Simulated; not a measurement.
**NaN+ (quartet): PBE, BLYP, r2SCAN, B97M-V, PBE0, B3LYP, wB97M-V, B2PLYP over vertical gaps between states, def2-QZVPP**

How well do these functionals follow the top wave-function level for NaN+ (quartet) over vertical gaps between states?

Method: def2-QZVPP, all electrons in the functionals, frozen cores in the correlation of double hybrids and RPA; program: unnamed code, Gaussian basis.

To be run: PBE, BLYP, r2SCAN, B97M-V, PBE0, B3LYP, wB97M-V, B2PLYP, at charge 1, quartet; charge 1, doublet; charge 1, sextet.

### Step 1. What is computed

The geometry is a PBE0/def2-TZVP stationary point (not a proven minimum).

2 atoms, charge 1, spin multiplicity 4.

Atoms are counted from 1 here; the program's logs count them from 0.

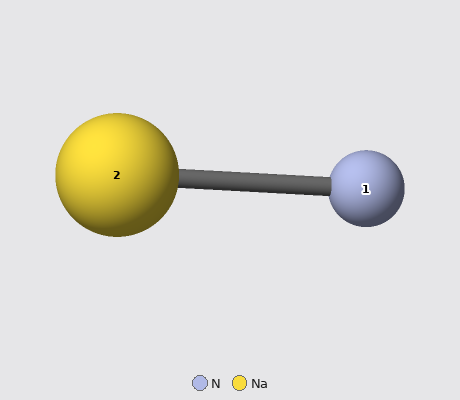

The structure; nitrogen light blue, sodium yellow; atoms are numbered from 1 in the order of the file.

No dispersion term is added; B97M-V, wB97M-V hold VV10 nonlocal correlation. B3LYP takes the VWN-RPA correlation.

The geometry shown and the zero of energy belong to the point charge 1, quartet. The yardstick, UCCSD(T), and other wave-function levels (R restricted, U unrestricted, valence and pair active spaces) come from earlier runs.

### Step 2. PBE, charge 1, quartet

File in.yaml:

```yaml
crystal:
  periodic: [false, false, false]
  atoms:
    - {symbol: N, position_ang: [0.000000, 0.000000, 0.000000]}
    - {symbol: Na, position_ang: [0.000000, 0.000000, 2.677700]}
basis:
  gaussian: {orbitals: "def2-QZVPP.json"}
total_charge: 1
magnetization: {spin_polarized: true, initial_magnetization: 3}
hamiltonian: {xc: {name: PBE}}
output: {orbitals: {seedname: orbitals}}
```

The run is started by

```bash
dft run in.yaml --threads 1 --pin off --events-out ev --progress --plain --max-ram 2393MiB
```

What it wrote:

```text
Functional definition: PBE
  name "PBE"
  cite "Perdew, Burke & Ernzerhof, Phys. Rev. Lett. 77, 3865 (1996) doi:10.1103/PhysRevLett.77.3865"
  parent pbe
  parameter kappa = 0.804
  parameter beta = 0.06672455060314922
  exchange = pbe_x(kappa = kappa, mu = beta*pi^2/3)
  correlation = pbe_c(beta = beta)
514 factors; their error is unknown
mean field evaluation 1: about -5886.9620 eV, gradient 3.3e1 eV
mean field evaluation 2: about -5884.7734 eV, gradient 3.6e1 eV
mean field evaluation 4: about -5891.6009 eV, gradient 6.3e-1 eV
mean field evaluation 8: about -5891.5924 eV, gradient 4.7e-3 eV
mean field -5891.59241766 eV, -216.5120278842 hartree, gradient 1.7e-5 eV, S^2 3.752487; 0 other end points of the search recorded, 0 dependent functions left out
reference -5891.59245140 eV, -216.5120291241 hartree; 10, 7 occupied and 105, 108 virtual orbitals, 514 factors
Total energy: -5891.59245140 eV, -216.5120291241 hartree
```

It took 1.8 s on 1 thread of Arm Neoverse V2, shared host.

From the report: ⟨S²⟩ of the determinant 3.752 (pure quartet: 3.75).

### Step 3. PBE, charge 1, doublet

Edit in.yaml of step 2 so:

```diff
@@ -8,3 +8,3 @@
 total_charge: 1
-magnetization: {spin_polarized: true, initial_magnetization: 3}
+magnetization: {spin_polarized: true, initial_magnetization: 1}
 hamiltonian: {xc: {name: PBE}}
```

Same command.

What it wrote, cut to the lines that bear on the results:

```text
Functional definition: PBE
  name "PBE"
  cite "Perdew, Burke & Ernzerhof, Phys. Rev. Lett. 77, 3865 (1996) doi:10.1103/PhysRevLett.77.3865"
  parent pbe
[...]
514 factors; their error is unknown
[...]
mean field -5890.55631346 eV, -216.4739517571 hartree, gradient 1.9e-6 eV, S^2 1.745990; 15 other end points of the search recorded, 0 dependent functions left out
reference -5890.55634555 eV, -216.4739529363 hartree; 9, 8 occupied and 106, 107 virtual orbitals, 514 factors
Total energy: -5890.55634555 eV, -216.4739529363 hartree
```

It took 20 s on 1 thread of Arm Neoverse V2, shared host.

From the report: ⟨S²⟩ of the determinant 1.746 (pure doublet: 0.75). The determinant is far from a pure spin state, so its energy mixes those of several spin states (harmless only where they are near-degenerate, as at dissociation).

From charge 1, quartet: +1.036 eV.

### Step 4. PBE, charge 1, sextet

Edit in.yaml of step 3 so:

```diff
@@ -8,3 +8,3 @@
 total_charge: 1
-magnetization: {spin_polarized: true, initial_magnetization: 1}
+magnetization: {spin_polarized: true, initial_magnetization: 5}
 hamiltonian: {xc: {name: PBE}}
```

Launched as before.

What it wrote:

```text
Functional definition: PBE
  name "PBE"
  cite "Perdew, Burke & Ernzerhof, Phys. Rev. Lett. 77, 3865 (1996) doi:10.1103/PhysRevLett.77.3865"
  parent pbe
  parameter kappa = 0.804
  parameter beta = 0.06672455060314922
  exchange = pbe_x(kappa = kappa, mu = beta*pi^2/3)
  correlation = pbe_c(beta = beta)
514 factors; their error is unknown
mean field evaluation 1: about -5875.1847 eV, gradient 1.4e1 eV
mean field evaluation 2: about -5875.7037 eV, gradient 8.1e0 eV
mean field evaluation 4: about -5875.9725 eV, gradient 2.2e-1 eV
mean field evaluation 8: about -5875.9628 eV, gradient 1.2e-3 eV
mean field -5875.96283008 eV, -215.9376511347 hartree, gradient 1.2e-5 eV, S^2 8.750042; 0 other end points of the search recorded, 0 dependent functions left out
reference -5875.96288595 eV, -215.9376531879 hartree; 11, 6 occupied and 104, 109 virtual orbitals, 514 factors
Total energy: -5875.96288595 eV, -215.9376531879 hartree
```

It took 1.8 s on 1 thread of Arm Neoverse V2, shared host.

From the report: ⟨S²⟩ of the determinant 8.750 (pure sextet: 8.75).

From charge 1, quartet: +15.630 eV.

### Step 5. BLYP, charge 1, quartet

Edit in.yaml of step 4 so:

```diff
@@ -8,4 +8,3 @@
 total_charge: 1
-magnetization: {spin_polarized: true, initial_magnetization: 5}
-hamiltonian: {xc: {name: PBE}}
-output: {orbitals: {seedname: orbitals}}
+magnetization: {spin_polarized: true, initial_magnetization: 3}
+hamiltonian: {xc: {name: BLYP}}
```

The command is unchanged.

What it wrote:

```text
Functional definition: BLYP
  name "BLYP"
  cite "Becke, Phys. Rev. A 38, 3098 (1988) doi:10.1103/PhysRevA.38.3098"
  cite "Lee, Yang & Parr, Phys. Rev. B 37, 785 (1988) doi:10.1103/PhysRevB.37.785"
  parameter beta = 0.0042
  parameter a = 0.04918
  parameter b = 0.132
  parameter c = 0.2533
  parameter d = 0.349
  exchange = b88_x(beta = beta)
  correlation = lyp_c(a = a, b = b, c = c, d = d)
514 factors; their error is unknown
mean field evaluation 1: about -5891.4248 eV, gradient 3.4e1 eV
mean field evaluation 2: about -5887.4220 eV, gradient 4.0e1 eV
mean field evaluation 4: about -5896.3610 eV, gradient 7.6e-1 eV
mean field evaluation 8: about -5896.3536 eV, gradient 4.9e-3 eV
mean field -5896.35361712 eV, -216.6869987370 hartree, gradient 8.1e-6 eV, S^2 3.753003; 0 other end points of the search recorded, 0 dependent functions left out
reference -5896.35385359 eV, -216.6870074272 hartree; 10, 7 occupied and 105, 108 virtual orbitals, 514 factors
Total energy: -5896.35385359 eV, -216.6870074272 hartree
```

Run time: 2 s. Hardware: 1 thread of Arm Neoverse V2, shared host.

From the report: ⟨S²⟩ of the determinant 3.753 (pure quartet: 3.75).

### Step 6. BLYP, charge 1, doublet

Edit in.yaml of step 5 so:

```diff
@@ -8,3 +8,3 @@
 total_charge: 1
-magnetization: {spin_polarized: true, initial_magnetization: 3}
+magnetization: {spin_polarized: true, initial_magnetization: 1}
 hamiltonian: {xc: {name: BLYP}}
```

Launched as before.

What it wrote, cut to the lines that bear on the results:

```text
Functional definition: BLYP
  name "BLYP"
  cite "Becke, Phys. Rev. A 38, 3098 (1988) doi:10.1103/PhysRevA.38.3098"
  cite "Lee, Yang & Parr, Phys. Rev. B 37, 785 (1988) doi:10.1103/PhysRevB.37.785"
[...]
514 factors; their error is unknown
[...]
mean field -5895.44589480 eV, -216.6536405572 hartree, gradient 3.5e-6 eV, S^2 1.743460; 15 other end points of the search recorded, 0 dependent functions left out
reference -5895.44613893 eV, -216.6536495288 hartree; 9, 8 occupied and 106, 107 virtual orbitals, 514 factors
Total energy: -5895.44613893 eV, -216.6536495288 hartree
```

Wall time 21 s (1 thread of Arm Neoverse V2, shared host).

From the report: ⟨S²⟩ of the determinant 1.743 (pure doublet: 0.75). The determinant is far from a pure spin state, so its energy mixes those of several spin states (harmless only where they are near-degenerate, as at dissociation).

From charge 1, quartet: +0.908 eV.

### Step 7. BLYP, charge 1, sextet

Edit in.yaml of step 6 so:

```diff
@@ -8,3 +8,3 @@
 total_charge: 1
-magnetization: {spin_polarized: true, initial_magnetization: 1}
+magnetization: {spin_polarized: true, initial_magnetization: 5}
 hamiltonian: {xc: {name: BLYP}}
```

Same command.

What it wrote:

```text
Functional definition: BLYP
  name "BLYP"
  cite "Becke, Phys. Rev. A 38, 3098 (1988) doi:10.1103/PhysRevA.38.3098"
  cite "Lee, Yang & Parr, Phys. Rev. B 37, 785 (1988) doi:10.1103/PhysRevB.37.785"
  parameter beta = 0.0042
  parameter a = 0.04918
  parameter b = 0.132
  parameter c = 0.2533
  parameter d = 0.349
  exchange = b88_x(beta = beta)
  correlation = lyp_c(a = a, b = b, c = c, d = d)
514 factors; their error is unknown
mean field evaluation 1: about -5879.1527 eV, gradient 1.5e1 eV
mean field evaluation 2: about -5879.7010 eV, gradient 8.9e0 eV
mean field evaluation 4: about -5880.0192 eV, gradient 2.5e-1 eV
mean field evaluation 8: about -5880.0096 eV, gradient 1.0e-3 eV
mean field -5880.00964968 eV, -216.0863690120 hartree, gradient 4.5e-5 eV, S^2 8.750012; 0 other end points of the search recorded, 0 dependent functions left out
reference -5880.00998456 eV, -216.0863813186 hartree; 11, 6 occupied and 104, 109 virtual orbitals, 514 factors
Total energy: -5880.00998456 eV, -216.0863813186 hartree
```

Run time: 1.8 s. Hardware: 1 thread of Arm Neoverse V2, shared host.

From the report: ⟨S²⟩ of the determinant 8.750 (pure sextet: 8.75).

From charge 1, quartet: +16.344 eV.

### Step 8. r2SCAN, charge 1, quartet

Edit in.yaml of step 7 so:

```diff
@@ -8,3 +8,3 @@
 total_charge: 1
-magnetization: {spin_polarized: true, initial_magnetization: 5}
-hamiltonian: {xc: {name: BLYP}}
+magnetization: {spin_polarized: true, initial_magnetization: 3}
+hamiltonian: {xc: {name: r2SCAN}}
```

The command is unchanged.

What it wrote:

```text
Functional definition: r2SCAN
  name "r2SCAN"
  cite "Furness, Kaplan, Ning, Perdew & Sun, J. Phys. Chem. Lett. 11, 8208 (2020) doi:10.1021/acs.jpclett.0c02405"
  cite "Furness, Kaplan, Ning, Perdew & Sun, J. Phys. Chem. Lett. 11, 9248 (2020) doi:10.1021/acs.jpclett.0c03077"
  parent r2scan
  parameter k0 = 0.174
  parameter k1 = 0.065
  parameter a1 = 4.9479
  exchange = r2scan_x(k0 = k0, k1 = k1, a1 = a1)
  correlation = r2scan_c
514 factors; their error is unknown
mean field evaluation 1: about -5891.7911 eV, gradient 2.9e1 eV
mean field evaluation 2: about -5893.2103 eV, gradient 2.2e1 eV
mean field evaluation 4: about -5895.3855 eV, gradient 3.2e-1 eV
mean field evaluation 8: about -5895.3735 eV, gradient 5.5e-3 eV
mean field -5895.37349977 eV, -216.6509800888 hartree, gradient 7.7e-5 eV, S^2 3.754544; 0 other end points of the search recorded, 0 dependent functions left out
reference -5895.37350988 eV, -216.6509804605 hartree; 10, 7 occupied and 105, 108 virtual orbitals, 514 factors
Total energy: -5895.37350988 eV, -216.6509804605 hartree
```

Run time: 3.5 s. Hardware: 1 thread of Arm Neoverse V2, shared host.

From the report: ⟨S²⟩ of the determinant 3.755 (pure quartet: 3.75).

### Step 9. r2SCAN, charge 1, doublet

Edit in.yaml of step 8 so:

```diff
@@ -8,3 +8,3 @@
 total_charge: 1
-magnetization: {spin_polarized: true, initial_magnetization: 3}
+magnetization: {spin_polarized: true, initial_magnetization: 1}
 hamiltonian: {xc: {name: r2SCAN}}
```

Same command.

What it wrote, cut to the lines that bear on the results:

```text
Functional definition: r2SCAN
  name "r2SCAN"
  cite "Furness, Kaplan, Ning, Perdew & Sun, J. Phys. Chem. Lett. 11, 8208 (2020) doi:10.1021/acs.jpclett.0c02405"
  cite "Furness, Kaplan, Ning, Perdew & Sun, J. Phys. Chem. Lett. 11, 9248 (2020) doi:10.1021/acs.jpclett.0c03077"
  parent r2scan
[...]
514 factors; their error is unknown
[...]
mean field -5894.23899316 eV, -216.6092877401 hartree, gradient 7.7e-6 eV, S^2 1.754900; 13 other end points of the search recorded, 0 dependent functions left out
reference -5894.23900325 eV, -216.6092881106 hartree; 9, 8 occupied and 106, 107 virtual orbitals, 514 factors
Total energy: -5894.23900325 eV, -216.6092881106 hartree
```

Run time: 39 s. Hardware: 1 thread of Arm Neoverse V2, shared host.

From the report: ⟨S²⟩ of the determinant 1.755 (pure doublet: 0.75). The determinant is far from a pure spin state, so its energy mixes those of several spin states (harmless only where they are near-degenerate, as at dissociation).

From charge 1, quartet: +1.135 eV.

### Step 10. r2SCAN, charge 1, sextet

Edit in.yaml of step 9 so:

```diff
@@ -8,3 +8,3 @@
 total_charge: 1
-magnetization: {spin_polarized: true, initial_magnetization: 1}
+magnetization: {spin_polarized: true, initial_magnetization: 5}
 hamiltonian: {xc: {name: r2SCAN}}
```

Launched as before.

What it wrote:

```text
Functional definition: r2SCAN
  name "r2SCAN"
  cite "Furness, Kaplan, Ning, Perdew & Sun, J. Phys. Chem. Lett. 11, 8208 (2020) doi:10.1021/acs.jpclett.0c02405"
  cite "Furness, Kaplan, Ning, Perdew & Sun, J. Phys. Chem. Lett. 11, 9248 (2020) doi:10.1021/acs.jpclett.0c03077"
  parent r2scan
  parameter k0 = 0.174
  parameter k1 = 0.065
  parameter a1 = 4.9479
  exchange = r2scan_x(k0 = k0, k1 = k1, a1 = a1)
  correlation = r2scan_c
514 factors; their error is unknown
mean field evaluation 1: about -5879.5920 eV, gradient 1.2e1 eV
mean field evaluation 2: about -5880.0282 eV, gradient 5.3e0 eV
mean field evaluation 4: about -5880.1344 eV, gradient 1.1e-1 eV
mean field evaluation 8: about -5880.1240 eV, gradient 7.6e-3 eV
mean field -5880.12397622 eV, -216.0905704349 hartree, gradient 2.1e-5 eV, S^2 8.750106; 0 other end points of the search recorded, 0 dependent functions left out
reference -5880.12399871 eV, -216.0905712613 hartree; 11, 6 occupied and 104, 109 virtual orbitals, 514 factors
Total energy: -5880.12399871 eV, -216.0905712613 hartree
```

Wall time 3.7 s (1 thread of Arm Neoverse V2, shared host).

From the report: ⟨S²⟩ of the determinant 8.750 (pure sextet: 8.75).

From charge 1, quartet: +15.250 eV.

### Step 11. B97M-V, charge 1, quartet

Edit in.yaml of step 10 so:

```diff
@@ -8,3 +8,3 @@
 total_charge: 1
-magnetization: {spin_polarized: true, initial_magnetization: 5}
-hamiltonian: {xc: {name: r2SCAN}}
+magnetization: {spin_polarized: true, initial_magnetization: 3}
+hamiltonian: {xc: {name: B97M-V}}
```

Same command.

What it wrote, cut to the lines that bear on the results:

```text
Functional definition: B97M-V
  name "B97M-V"
  cite "Mardirossian & Head-Gordon, J. Chem. Phys. 142, 074111 (2015) doi:10.1063/1.4907719"
  cite "Becke, J. Chem. Phys. 107, 8554 (1997) doi:10.1063/1.475007"
  cite "Vydrov & Van Voorhis, J. Chem. Phys. 133, 244103 (2010) doi:10.1063/1.3521275"
  # Of w^i u^j: cxij and so on, Table III.
[...]
  gx(w, u) = cx00 + cx01*u + cx02*u^2 + (cx10 + cx11*u)*w
  gss(w, u) = css00 + css02*u^2 + css10*w + (css32*w^3 + css42*w^4)*u^2
  gos(w, u) = cos00 + cos01*u + cos03*u^3 + cos10*w + cos32*w^3*u^2
[...]
      + integral(e_c_pw_mod_opposite_spin*gos(b97_w_opposite, b97_u_opposite)) + vv10(b, c)
514 factors; their error is unknown
[...]
mean field -5895.54628566 eV, -216.6573298532 hartree, gradient 6.9e-5 eV, S^2 3.756477; 0 other end points of the search recorded, 0 dependent functions left out
reference -5895.54633092 eV, -216.6573315163 hartree; 10, 7 occupied and 105, 108 virtual orbitals, 514 factors
Total energy: -5895.54633092 eV, -216.6573315163 hartree
```

Wall time 6 s (1 thread of Arm Neoverse V2, shared host); peak memory 0.25 GiB.

From the report: ⟨S²⟩ of the determinant 3.756 (pure quartet: 3.75).

### Step 12. B97M-V, charge 1, doublet

Edit in.yaml of step 11 so:

```diff
@@ -8,3 +8,3 @@
 total_charge: 1
-magnetization: {spin_polarized: true, initial_magnetization: 3}
+magnetization: {spin_polarized: true, initial_magnetization: 1}
 hamiltonian: {xc: {name: B97M-V}}
```

Launched as before.

What it wrote, cut to the lines that bear on the results:

```text
Functional definition: B97M-V
  name "B97M-V"
  cite "Mardirossian & Head-Gordon, J. Chem. Phys. 142, 074111 (2015) doi:10.1063/1.4907719"
  cite "Becke, J. Chem. Phys. 107, 8554 (1997) doi:10.1063/1.475007"
  cite "Vydrov & Van Voorhis, J. Chem. Phys. 133, 244103 (2010) doi:10.1063/1.3521275"
  # Of w^i u^j: cxij and so on, Table III.
[...]
  gx(w, u) = cx00 + cx01*u + cx02*u^2 + (cx10 + cx11*u)*w
  gss(w, u) = css00 + css02*u^2 + css10*w + (css32*w^3 + css42*w^4)*u^2
  gos(w, u) = cos00 + cos01*u + cos03*u^3 + cos10*w + cos32*w^3*u^2
[...]
      + integral(e_c_pw_mod_opposite_spin*gos(b97_w_opposite, b97_u_opposite)) + vv10(b, c)
514 factors; their error is unknown
[...]
mean field -5894.08043363 eV, -216.6034607846 hartree, gradient 8.8e-7 eV, S^2 1.743535; 13 other end points of the search recorded, 0 dependent functions left out
reference -5894.08047810 eV, -216.6034624190 hartree; 9, 8 occupied and 106, 107 virtual orbitals, 514 factors
Total energy: -5894.08047810 eV, -216.6034624190 hartree
```

It took 68 s on 1 thread of Arm Neoverse V2, shared host; peak memory 0.3 GiB.

From the report: ⟨S²⟩ of the determinant 1.744 (pure doublet: 0.75). The determinant is far from a pure spin state, so its energy mixes those of several spin states (harmless only where they are near-degenerate, as at dissociation).

From charge 1, quartet: +1.466 eV.

### Step 13. B97M-V, charge 1, sextet

Edit in.yaml of step 12 so:

```diff
@@ -8,3 +8,3 @@
 total_charge: 1
-magnetization: {spin_polarized: true, initial_magnetization: 1}
+magnetization: {spin_polarized: true, initial_magnetization: 5}
 hamiltonian: {xc: {name: B97M-V}}
```

Launched as before.

What it wrote, cut to the lines that bear on the results:

```text
Functional definition: B97M-V
  name "B97M-V"
  cite "Mardirossian & Head-Gordon, J. Chem. Phys. 142, 074111 (2015) doi:10.1063/1.4907719"
  cite "Becke, J. Chem. Phys. 107, 8554 (1997) doi:10.1063/1.475007"
  cite "Vydrov & Van Voorhis, J. Chem. Phys. 133, 244103 (2010) doi:10.1063/1.3521275"
  # Of w^i u^j: cxij and so on, Table III.
[...]
  gx(w, u) = cx00 + cx01*u + cx02*u^2 + (cx10 + cx11*u)*w
  gss(w, u) = css00 + css02*u^2 + css10*w + (css32*w^3 + css42*w^4)*u^2
  gos(w, u) = cos00 + cos01*u + cos03*u^3 + cos10*w + cos32*w^3*u^2
[...]
      + integral(e_c_pw_mod_opposite_spin*gos(b97_w_opposite, b97_u_opposite)) + vv10(b, c)
514 factors; their error is unknown
[...]
mean field -5879.69431774 eV, -216.0747807771 hartree, gradient 1.7e-5 eV, S^2 8.750392; 0 other end points of the search recorded, 0 dependent functions left out
reference -5879.69439818 eV, -216.0747837333 hartree; 11, 6 occupied and 104, 109 virtual orbitals, 514 factors
Total energy: -5879.69439818 eV, -216.0747837333 hartree
```

It took 7 s on 1 thread of Arm Neoverse V2, shared host; peak memory 0.25 GiB.

From the report: ⟨S²⟩ of the determinant 8.750 (pure sextet: 8.75).

From charge 1, quartet: +15.852 eV.

### Step 14. PBE0, charge 1, quartet

Edit in.yaml of step 13 so:

```diff
@@ -8,3 +8,4 @@
 total_charge: 1
-magnetization: {spin_polarized: true, initial_magnetization: 5}
-hamiltonian: {xc: {name: B97M-V}}
+magnetization: {spin_polarized: true, initial_magnetization: 3}
+hamiltonian: {xc: {name: PBE0}}
+output: {orbitals: {seedname: orbitals}}
```

Launched as before.

What it wrote:

```text
Functional definition: PBE0
  name "PBE0"
  cite "Adamo & Barone, J. Chem. Phys. 110, 6158 (1999) doi:10.1063/1.478522"
  cite "Perdew, Burke & Ernzerhof, Phys. Rev. Lett. 77, 3865 (1996) doi:10.1103/PhysRevLett.77.3865"
  parent pbe
  parameter a = 0.25
  parameter kappa = 0.804
  parameter beta = 0.06672455060314922
  exchange = (1 - a)*pbe_x(kappa = kappa, mu = beta*pi^2/3) + a*exact_x
  correlation = pbe_c(beta = beta)
514 factors; their error is unknown
mean field evaluation 1: about -5889.1603 eV, gradient 2.7e1 eV
mean field evaluation 2: about -5890.8800 eV, gradient 1.8e1 eV
mean field evaluation 4: about -5892.3058 eV, gradient 1.5e-1 eV
mean field evaluation 8: about -5892.3349 eV, gradient 7.0e-3 eV
mean field -5892.33490238 eV, -216.5393136946 hartree, gradient 6.7e-6 eV, S^2 3.752955; 0 other end points of the search recorded, 0 dependent functions left out
reference -5892.33492496 eV, -216.5393145242 hartree; 10, 7 occupied and 105, 108 virtual orbitals, 514 factors
Total energy: -5892.33492496 eV, -216.5393145242 hartree
```

Run time: 2 s. Hardware: 1 thread of Arm Neoverse V2, shared host.

From the report: ⟨S²⟩ of the determinant 3.753 (pure quartet: 3.75).

### Step 15. PBE0, charge 1, doublet

Edit in.yaml of step 14 so:

```diff
@@ -8,3 +8,3 @@
 total_charge: 1
-magnetization: {spin_polarized: true, initial_magnetization: 3}
+magnetization: {spin_polarized: true, initial_magnetization: 1}
 hamiltonian: {xc: {name: PBE0}}
```

Launched as before.

What it wrote, cut to the lines that bear on the results:

```text
Functional definition: PBE0
  name "PBE0"
  cite "Adamo & Barone, J. Chem. Phys. 110, 6158 (1999) doi:10.1063/1.478522"
  cite "Perdew, Burke & Ernzerhof, Phys. Rev. Lett. 77, 3865 (1996) doi:10.1103/PhysRevLett.77.3865"
  parent pbe
[...]
514 factors; their error is unknown
[...]
mean field -5891.22520104 eV, -216.4985329225 hartree, gradient 7.2e-6 eV, S^2 1.749144; 7 other end points of the search recorded, 0 dependent functions left out
reference -5891.22522253 eV, -216.4985337119 hartree; 9, 8 occupied and 106, 107 virtual orbitals, 514 factors
Total energy: -5891.22522253 eV, -216.4985337119 hartree
```

It took 13 s on 1 thread of Arm Neoverse V2, shared host.

From the report: ⟨S²⟩ of the determinant 1.749 (pure doublet: 0.75). The determinant is far from a pure spin state, so its energy mixes those of several spin states (harmless only where they are near-degenerate, as at dissociation).

From charge 1, quartet: +1.110 eV.

[end of part 1 of 2]
